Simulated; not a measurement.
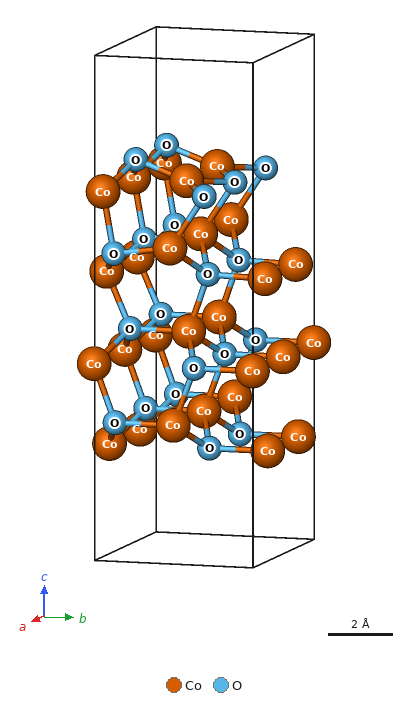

Fig. 1: The structure (ball-and-stick view of the 2 × 1 repeat of the cell, with the vacuum cut short, seen slightly off an axis). An atom can appear more than once, as a periodic image. Near neighbours in the periodic cell (some may lie outside the picture): Co has 3 O at 1.78 to 1.97 Å; O has 3 Co at 1.78 to 1.97 Å; Co has 4 O at 1.87 to 2.05 Å; O has 4 Co at 1.87 to 2.05 Å.

**Single-point calculation, with input and output: CoO (part 1 of 4)**

System: CoO (slab, 16 atoms in the cell).
Method: DFT PBE, scalar-relativistic, plane waves, PAW, spin-polarised.

The structure derives from a Materials Project entry. It belongs to a series of runs on one base structure; here: clean surface. Figures and captions count atoms from 1; the log counts them from 0 in places.

The input:
```yaml
crystal:
  lattice:
    - [3.19764574, 0.0, 0.0]
    - [0.0, 5.22870971, 0.0]
    - [0.0, 0.0, 26.2308082665]
  atoms:
    - { symbol: Co, position: [0.5, 0.99652586, 0.3240464386], spin: -2.26 }
    - { symbol: O, position: [0.5, 0.62839115, 0.3240464386] }
    - { symbol: Co, position: [0.0, 0.49663759, 0.3592371509], spin: 2.31 }
    - { symbol: O, position: [0.0, 0.1284444, 0.3592371509], spin: -0.14 }
    - { symbol: Co, position: [0.0, 0.99652586, 0.4296185754], spin: -2.34 }
    - { symbol: O, position: [0.0, 0.62839115, 0.4296185754], spin: 0.17 }
    - { symbol: Co, position: [0.5, 0.49663759, 0.4648092877], spin: 2.34 }
    - { symbol: O, position: [0.5, 0.1284444, 0.4648092877], spin: -0.17 }
    - { symbol: Co, position: [0.5, 0.9785776304, 0.5329430954], spin: -2.2 }
    - { symbol: O, position: [0.5, 0.6195659395, 0.5349515764], spin: 0.14 }
    - { symbol: Co, position: [0.0, 0.475416544, 0.5742313623], spin: 2.28 }
    - { symbol: O, position: [0.0, 0.1204781393, 0.5644273538] }
    - { symbol: Co, position: [0.0, 1.0528103996, 0.6391155953], spin: -1.93 }
    - { symbol: O, position: [0.0, 0.69194499, 0.6388148466], spin: 0.17 }
    - { symbol: Co, position: [0.5, 0.4842086166, 0.6474354643], spin: 2.1 }
    - { symbol: O, position: [0.5, 0.1631549876, 0.6703191027] }
basis:
  ecutwfc: 420.0
  fft_grid_basis: typed
kpoints:
  mp_grid: { grid: [18, 11, 1] }
hamiltonian:
  xc: pbe
  pseudopotentials: { kind: paw }
scf:
  occupations: { method: gaussian, width: 0.05 }
output:
  forces: true
  eigenvalues: true
  populations: true
  band_densities:
    - { e_range: [-2.0, -1.0] }
    - { e_range: [-1.0, -0.5] }
    - { e_range: [-0.5, -0.25] }
    - { e_range: [-0.25, 0.0] }
    - { e_range: [0.0, 0.25] }
    - { e_range: [0.25, 0.5] }
    - { e_range: [0.5, 1.0] }
    - { e_range: [1.0, 1.5] }
  band_residual_tolerance: 1.0e-05
  write_potential: true
  elf: true
  write_density: true
  volumetric_format: npy
efield:
  axis: 3
  dipole_correction: true
  ramp_width: 0.04
magnetization:
  spin_polarized: true
checkpoint:
  read: start.run
  write: ck
  compress: false
  write_wavefunctions: false
  write_every: 100000
```

Run on 4 threads of Arm Neoverse V1, 24 GiB of memory available, shared host.

Launch command:
```bash
dft run input.yaml --threads 4 --pin off --max-ram 8847MiB --backend cpu --events-out ev --progress --plain --runs-dir out
```

What the program printed:
```
Warning: checkpoint.read: spin seed differs: saved 26b4a655bbd0…, current ef2764a9cc6a…; the loaded state replaces the seed-built initial guess (but the starting_ns of a DFT+U solve that opens without the state's occupation matrices), so the run may converge into the producing seed's basin, or, where the symmetry group that follows from this deck's starting moments and starting_ns does not hold the saved magnetisation, lose that magnetisation at its first build. Where atoms have moved since the state was saved, this difference can also decide whether moments are moved with them. A self-consistent run of this deck without the state starts from its starting moments and, under a DFT+U term, its starting_ns
Engine: dft, aarch64-unknown-linux-gnu
Pseudopotentials: kind: paw
Pseudopotential: Co, paw, valence charge 17, recommended cutoff 420 eV (normal), Co.paw
Pseudopotential: O, paw, valence charge 6, recommended cutoff 420 eV (normal), O.paw
Functional definition: PBE
  parameter kappa = 0.804
  parameter beta = 0.06672455060314922
  exchange = pbe_x(kappa = kappa, mu = beta*pi^2/3)
  correlation = pbe_c(beta = beta)
Crystal: 16 atoms, lattice volume = 438.568 Å³
Basis set: ecut = 420 eV, 8605 PW (Γ), exchange–correlation on 48×72×360 points (8 copies of the dense FFT grid, shifted against one another)
Bands: 122, of which v1, the nominal top of the filled ones, is band 92 counted from 1 (91 counted from 0)
Symmetry: 2 space group operations
k-points: 60 of 198 (time reversal used)
Non-local potential: Co, projectors of the file, l = 0: 3, l = 1: 2, l = 2: 3, l = 3: 1
Non-local potential: O, projectors of the file, l = 0: 2, l = 1: 2, l = 2: 1
PAW form: soft (Blöchl's): semilocal exchange-correlation on the pseudo side does not see the compensation charge
PAW one-centre angular grid: Co, 590 points (default); XC on 64 Gauss nodes
PAW one-centre angular grid: O, 110 points (default); XC on 64 Gauss nodes
Initial density: read from a saved state, or passed on in memory by an earlier SCF of this step, an earlier step, the calling program or the single point that the run made first
Stability of the state it starts from, as read at its close in the collinear treatment: not read negative (Ritz values of 1 − χ₀K, real part plus size of imaginary part, from 0.47 to 0.61, by its mixing steps under the symmetry group of the SCF that read it); its run was given moments
Starting moments: Σ|m| = 18.55 μB on 13 of 16 sites; this step starts from the density that it was given
Initial wavefunctions: pseudopotential atomic-orbital guess
Functional: x = pbe(κ = 0.804, μ = 0.2195149727645171), c = pbe(β = 0.06672455060314922)
iter 1 solved again at ethr=7.97e-6 eV; its pass at ethr=3.10e-3 eV (dr2=1.47e-2 eV) is discarded
```

The run behind this (16 atoms in its input) took 14 min of wall time on 4 threads of Arm Neoverse V1. The machine was shared, so the time is rough. The program was a development build.
